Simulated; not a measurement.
**Single-point calculation, with input and output: Li3Sb**

System: Li3Sb (I4/mmm, 4 atoms in the cell).
Method: DFT, PBEsol, all-electron LAPW, scalar-relativistic; levels at fixed fractional wave vectors of a strained or displaced cell, no spin polarisation.

The structure derives from an entry of the Crystallography Open Database. It belongs to a series of runs on one base structure; here: film at in-plane strain -0.005.

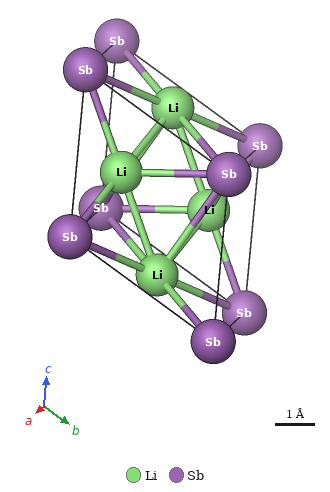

Fig. 1: The input geometry (ball-and-stick view of the reduced cell, seen slightly off an axis).

## The input
```yaml
crystal:
  lattice:
    - [3.22811353904, 3.22811353904, 0.0]
    - [-3.22811353904, 3.22811353904, 0.0]
    - [0.0, 3.22811353904, 3.25997831775]
  atoms:
    - { symbol: Li, position: [0.25, 0.75, 0.5] }
    - { symbol: Li, position: [0.75, 0.25, 0.5] }
    - { symbol: Li, position: [0.5, 0.5, 0.0] }
    - { symbol: Sb, position: [0.0, 0.0, 0.0] }
kpoints:
  mp_grid: { grid: [6, 6, 6] }
scf:
  occupations: { method: fixed }
  convergence: { dr2_threshold: 1.0e-10 }
hamiltonian:
  xc: pbesol
  pseudopotentials: { kind: all_electron, lapw: { basis_error: 0.0005 } }
output:
  forces: true
  stress: true
  eigenstates:
    kpoints:
      - [0.0, 0.0, 0.0]
      - [-0.5, 0.5, 0.0]
      - [-0.5, -0.5, -0.5]
      - [0.0, 0.0, -0.5]
      - [-0.070029139, -0.070029138, 0.0]
      - [-0.070029139, 0.070029138, 0.070029138]
      - [0.0, -0.140058277, -0.070029139]
      - [-0.070029139, -0.070029138, -0.140058277]
      - [-0.070029139, 0.070029138, -0.070029139]
      - [-0.140058277, 0.0, -0.070029139]
      - [0.0, -0.5, -0.5]
      - [0.0, 0.5, 0.0]
      - [-0.5, 0.0, 0.0]
      - [-0.5, 0.0, -0.5]
  eigenvalues: true
```

Launched with:
```bash
dft run input.yaml --threads 1 --pin off --max-ram 3072MiB --backend cpu --events-out ev --progress --plain --runs-dir out
```

## What the program printed
```
LAPW: plane waves up to 6.739 Å⁻¹, error target 5.0e-4 eV per atom; small_component_spin mean_spin; Li in spheres of 1.138 Å, 3 of its electrons in bands, Dirac shells []; Sb in spheres of 1.667 Å, 23 of its electrons in bands, Dirac shells [] (how accurate: hamiltonian.pseudopotentials.lapw.basis_error, Limitations)
Engine: dft, x86_64-unknown-linux-gnu
Pseudopotentials: kind: all_electron
Pseudopotential: Li, LAPW, valence charge 3, lapw/all_electron/scalar/gaussian/Li, Koelling and Harmon's equation, gaussian nucleus
Pseudopotential: Sb, LAPW, valence charge 23, lapw/all_electron/scalar/gaussian/Sb, Koelling and Harmon's equation, gaussian nucleus
Functional definition: PBEsol
  exchange = pbesol_x
  correlation = pbesol_c
davidson cushion auto → on  (no smearing: the cushion is to keep the highest requested band from converging to the state above it; pin scf.eigensolver.cushion to override)
Crystal: 4 atoms, lattice volume = 67.943 Å³
Basis set: ecut = 173.0199433259134 eV, 339 PW (Γ), exchange–correlation at level 2
Bands: 20, of which v1, the nominal top of the filled ones, is band 16 counted from 1 (15 counted from 0)
Symmetry: 16 space group operations
Space group: I4/mmm (ITA 139), of the structure as read, at distance tolerance 4.1e-5 Å
k-points: 30 of 216
Non-local potential: Li, projectors of the file, none
Non-local potential: Sb, projectors of the file, none
Initial density: superposition of atomic densities (chi_scale 0.1, normalization cell, long waves kept (reshape's long-wave potential 0.00 eV rms))
Initial wavefunctions: plane waves of lowest kinetic energy (no species holds an atomic orbital)
Functional: x = pbesol(κ = 0.804, μ = 0.12345679012345678), c = pbesol(β = 0.046)
iter 1 solved again at ethr=5.73e-4 eV; its pass at ethr=1.00e-1 eV (dr2=1.83e-1 eV) is discarded
SCF iter   1: F=—  HF=-176903.502543 eV  |F-HF|=—  |Δ(HF+E_count)|=         —  Δρ=1.03e-2  dr2=1.83e-1  ethr=5.73e-4  ⟨swp⟩=2.6  Hψ=4057  notcnv=0
preconditioner: auto → none  [insulator: Δε(μ)=0.860 eV  Ē_g=7.661 eV  n_scr=14 (ndim 8)  ℏωp=12.7 eV  f_vac=0.000  ε∞_Penn≈3.8]
SCF iter   2: F=—  HF=-176903.434421 eV  |F-HF|=—  |Δ(HF+E_count)|=   6.81e-2  Δρ=4.02e-3  dr2=2.50e-2  ethr=5.73e-4  ⟨swp⟩=2.1  Hψ=1805  notcnv=0
iter 3 solved again at ethr=7.88e-7 eV; its pass at ethr=7.82e-5 eV (dr2=2.52e-4 eV) is discarded
SCF iter   3: F=—  HF=-176903.427895 eV  |F-HF|=—  |Δ(HF+E_count)|=   6.53e-3  Δρ=5.47e-4  dr2=2.52e-4  ethr=7.88e-7  ⟨swp⟩=3.0  Hψ=3241  notcnv=0  defer=2
SCF iter   4: F=—  HF=-176903.427854 eV  |F-HF|=—  |Δ(HF+E_count)|=         —  Δρ=2.20e-4  dr2=7.43e-5  ethr=7.86e-7  ⟨swp⟩=3.0  Hψ=1924  notcnv=0
the basis was enlarged: its passes take 180.0 KiB over the memory plan, 1 of 1 planned eigensolver slots
SCF iter   5: F=—  HF=-176903.427822 eV  |F-HF|=—  |Δ(HF+E_count)|=   3.24e-5  Δρ=4.11e-5  dr2=1.30e-6  ethr=2.32e-7  ⟨swp⟩=2.4  Hψ=1817  notcnv=0
SCF iter   6: F=—  HF=-176903.427822 eV  |F-HF|=—  |Δ(HF+E_count)|=   5.05e-7  Δρ=5.14e-6  dr2=1.64e-8  ethr=4.06e-9  ⟨swp⟩=3.1  Hψ=1982  notcnv=0
SCF iter   7: F=—  HF=-176903.427822 eV  |F-HF|=—  |Δ(HF+E_count)|=   2.22e-8  Δρ=3.73e-7  dr2=1.28e-10  ethr=5.14e-11  ⟨swp⟩=3.4  Hψ=2025  notcnv=0
SCF iter   8: F=-176903.427822 eV  HF=-176903.427822 eV  |F-HF|=1.46e-10  |Δ(HF+E_count)|=  3.78e-10  Δρ=3.67e-8  dr2=7.78e-13  ethr=1.87e-12 (applied; sched 1.00e-12)  ⟨swp⟩=2.5  Hψ=1821  notcnv=0
SCF 1 converged in 8 iterations: F = -176903.427822 eV  dr2 = 7.78e-13
```

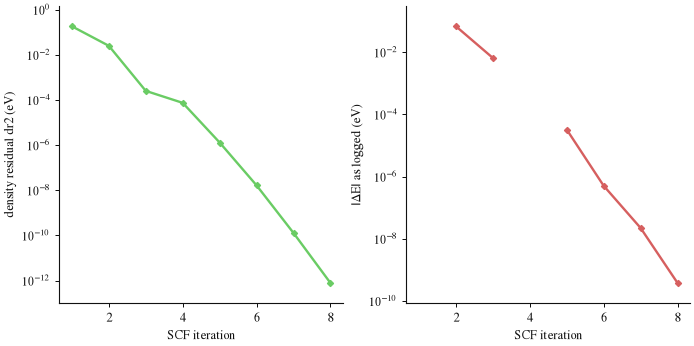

Fig. 2: Convergence of the self-consistent field: density residual dr2 and size of the energy change against the SCF iteration. The residual falls at every step.

```
NSCF: frozen V_eff on 14 k-points
SCF converged after 8 iterations
Free energy (F): -176903.427822 eV
Harris-Foulkes:  -176903.427822 eV  (|F-HF|=1.46e-10)
Internal energy: -176903.427822 eV  (E = F + TS)
E sigma→0 (E₀):  -176903.427822 eV
Fermi energy:    6.848268 eV
--- Per-component energies (eV) ---
  E_band       = -1224.709901
  E_kinetic    = 186381.881544
  E_xc         = -4716.129660
  E_electrostatic = -358569.179707  (all electrons and nuclei)
  E_smearing   = -0.000000  (= −TS)
  E_closure    = 0.000000  (closes the sum)
  E_atoms      = -176890.362511  (free atoms, spherical and without spin; not in F)
  Σ components = -176903.427822   (vs F -176903.427822, Δ=0.00e0)
  Basis errors (estimates in eV, not in F): energy 1.7e-4 per atom: plane waves 1.6e-4 (8.5e-5 summed), levels above the bands 0.0e0, relativity 7.1e-10, radial functions 1.3e-5, core shells 3.0e-11; eigenvalues (radial functions only) 9.6e-7; not estimated: angular momenta, meshes, grids; target (lapw.basis_error) 5.0e-4; muffin-tin radii Li 1.138 Å, Sb 1.667 Å
--- Forces (eV/Å), atoms counted from 1 ---
  atom   1  Li     0.00000000     0.00000000     0.00000000
  atom   2  Li     0.00000000     0.00000000     0.00000000
  atom   3  Li     0.00000000     0.00000000     0.00000000
  atom   4  Sb    -0.00000000     0.00000000     0.00000000
  max |Σ_I F_I| component: 3.94e-31 eV/Å
--- Stress (GPa, compression-positive) ---
        0.232090      -0.000000       0.000000
       -0.000000       0.232090       0.000000
        0.000000       0.000000       0.012630
  P = ⅓ Tr σ = 0.1589 GPa (1.589 kbar)
--- Band table (eV; the first three rows and the last of 30) ---
  k-point 0: bands = ["-136.0479", "-89.0714", "-89.0704", "-89.0704", "-39.4117", "-38.5534", "-38.5428", "-20.9923", "-20.9923", "-20.9913", "-20.9798", "-20.9789", "-2.5935", "6.8390", "6.8390", "6.8483", "9.3113", "9.8082", "9.8082", "9.8277"]
  k-point 1: bands = ["-136.0479", "-89.0714", "-89.0704", "-89.0704", "-39.4116", "-38.5527", "-38.5436", "-20.9915", "-20.9915", "-20.9911", "-20.9800", "-20.9786", "-2.4011", "5.7210", "5.9762", "5.9762", "9.6498", "9.8606", "10.8790", "10.9863"]
  k-point 2: bands = ["-136.0479", "-89.0714", "-89.0704", "-89.0704", "-39.4112", "-38.5511", "-38.5453", "-20.9909", "-20.9899", "-20.9899", "-20.9805", "-20.9779", "-1.9294", "4.1373", "4.9879", "4.9879", "8.0896", "9.9226", "12.6185", "12.6185"]
  k-point 29: bands = ["-136.0479", "-89.0714", "-89.0704", "-89.0704", "-39.4110", "-38.5491", "-38.5474", "-20.9911", "-20.9898", "-20.9878", "-20.9797", "-20.9786", "-1.5911", "3.6392", "4.2022", "4.3376", "8.7276", "10.8632", "11.4558", "13.1626"]
```

## Results in brief

| quantity | value |
| --- | --- |
| outcome | converged |
| space group (tolerance 0.01 Å) | I4/mmm (139) |
| electrons in bands (core shells apart) | 32 |
| free energy | −176903.4278 eV |
| Fermi energy | 6.848 eV |
| gap on the k-point mesh | 0.70 eV |
| pressure | 0.16 GPa |
| largest force (length of the vector) | under 0.001 eV/Å |
| hardware | 1 thread of Intel Xeon @ 2.90GHz (Ice Lake), 64 GiB of memory available, shared host |
| wall time | 7.8 s |
| peak memory | 0.33 GiB |
